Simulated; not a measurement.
# Magnetic orders of KFeF₃

KFeF₃, cubic, space group Pm3̄m (No. 221), a = 4.120 Å. Several collinear patterns were run to self-consistency, and a Heisenberg model was made from the exchange couplings of one of them. Level: PBEsol+U, with U = 4.5 eV on Fe d.

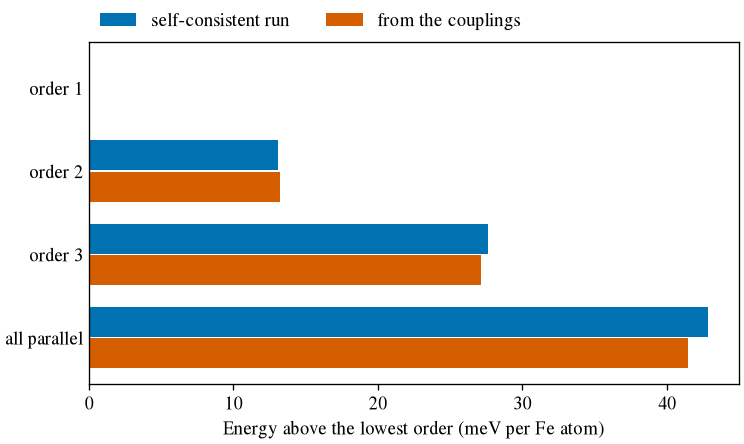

The table tells how many Fe neighbours at a given distance are antiparallel, for the strongest couplings that tell these orders apart (J in meV). Turning one neighbour from parallel to antiparallel adds 2J to the energy per atom.

| order | of 6 at 4.12 Å (J = −3.46) | of 12 at 5.83 Å (J = −0.04) | self-consistent (meV) | from couplings (meV) |
| --- | --- | --- | --- | --- |
| order 1 | 6 | 0 | 0.00 | 0.00 |
| order 2 | 4 | 8 | 13.1 | 13.3 |
| order 3 | 2 | 8 | 27.6 | 27.1 |
| all parallel | 0 | 0 | 42.9 | 41.5 |

Of the four collinear orders, order 1 is lowest, 13.1 meV under order 2. By the couplings that comes mainly from the neighbours at 4.12 Å, of which 6 point the other way in order 1 and 4 in order 2. The parallel order costs the most, 42.9 meV. Other patterns weren't tried. The couplings were taken from small rotations of the moments in the lowest state alone, yet they place the other orders to within 1.36 meV. In experiment too, the crystal is an antiferromagnet.

Values given without a source come from calculations.

Measured cost of the runs behind these results (PBEsol+U, spin-polarised, KFeF3, cutoff 420 eV), all on 8 threads of Arm Neoverse V1, shared host:

| run | atoms | k-mesh | wall time |
| --- | --- | --- | --- |
| SCF | 5 | 8×8×8 | 70 s |
| SCF | 10 | 8×4×8 | 14 s |
| SCF | 10 | 8×8×4 | 12 s |
| SCF | 10 | 4×8×8 | 9.8 s |
| SCF, exchange couplings and bands, from a saved state | 10 | 4×8×8 | 36 min |

Each time is that of one step. Some steps read the files of earlier runs, which need not all be listed here.
